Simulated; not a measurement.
# YN: what the fields show

Input file:

```
crystal:
  lattice:
    - [0.0, 2.4385, 2.63358]
    - [2.4385, 0.0, 2.63358]
    - [2.4385, 2.4385, 0.0]
  atoms:
    - { symbol: "Y", position: [0.0, 0.0, 0.0] }
    - { symbol: "N", position: [0.5, 0.5, 0.5] }
basis:
  ecutwfc: 420
kpoints:
  mp_grid: { grid: [12, 12, 12] }
hamiltonian:
  xc: pbe
scf:
  occupations: { method: gaussian, width: 0.03 }
output:
  forces: true
  stress: true
  eigenvalues: true
  write_density: true
  write_potential: true
  elf: true
  volumetric_format: npy
```

Launched as:

```sh
dft run input.yaml --threads 1 --pin off --max-ram 2560MiB --backend cpu --events-out ev --progress --plain --runs-dir out
```

Below, planes, directions and counts refer to the conventional cell (a = 3.45 Å, b = 3.45 Å, c = 5.27 Å, α = 90.00°, β = 90.00°, γ = 90.00°).

Space group I4/mmm; changed on purpose from its base cell (strain +0.000 along x and y, +0.080 along z, atoms carried along); computed pressure about −7 GPa in this cell.

Level of theory: DFT PBE, scalar-relativistic, plane waves, PAW.

Core electrons are frozen (PAW), and the valence fields are smoothed inside the atomic spheres.

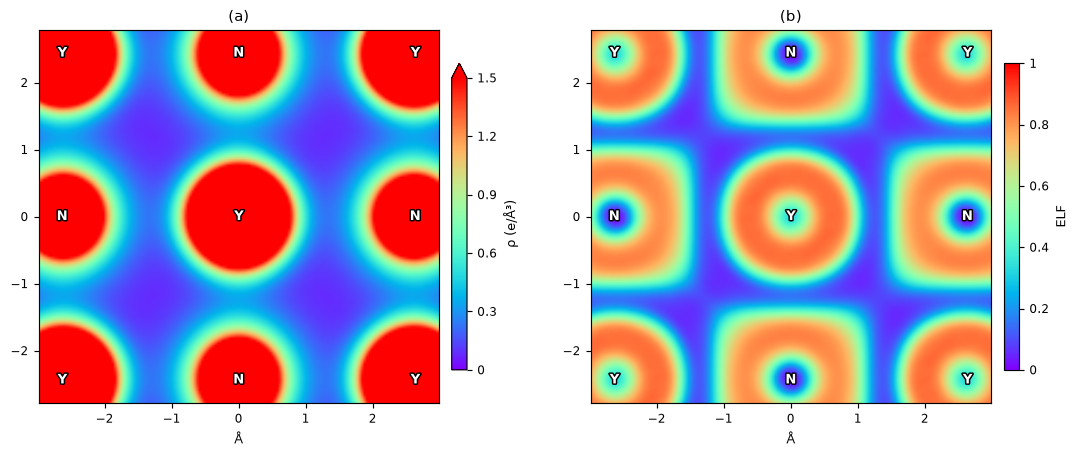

Figure 1. (a) valence charge density (pseudo); (b) ELF on the (11̄0) plane of the conventional cell.

What does the map show?

- The section cuts through Y and N sites.
- Y–N (2.44 Å): the density is about 0.35 e/Å³ at the midpoint; the ELF peaks at about 0.85 in the valence shell of N, 0.7 Å from its nucleus, and drops to about 0.15 between the two atoms: a largely ionic contact.
- Y–N (2.63 Å): ρ at the midpoint is about 0.23 e/Å³; the ELF peaks at about 0.80 in the valence shell of N, 0.7 Å from its nucleus, and is about 0.15 at the midpoint; an ionic contact with no shared pair.
- Between the atoms the lowest density in this plane is 0.09 e/Å³.
- The features right at Y lie inside the PAW spheres, where the map follows smoothed inner orbitals and isn't to be read closely.

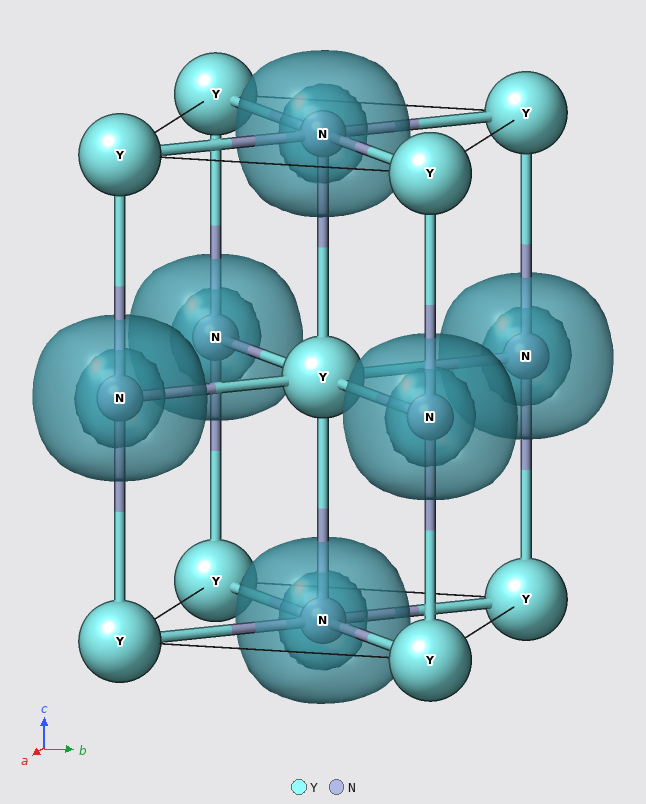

Figure 2. Isosurface of the ELF at 0.75 (cyan), seen slightly off an axis. Only the valence region is drawn (cores and ρ < 0.01 e/Å³ removed). Sticks mark near contacts.

Identify the bonds, lone pairs and shells in this picture.

The ELF exceeds this value in two regions wrapped around N (the valence shell of each), counted in one cell of 4 atoms. Regions shared between cells count once.

Run time: the PBE single point behind this (2 atoms in its input) took 5.3 s (wall time) on one thread of Arm Neoverse V1, with a peak memory of 0.33 GiB. The host was shared, so the time is rough. The program was a development build.
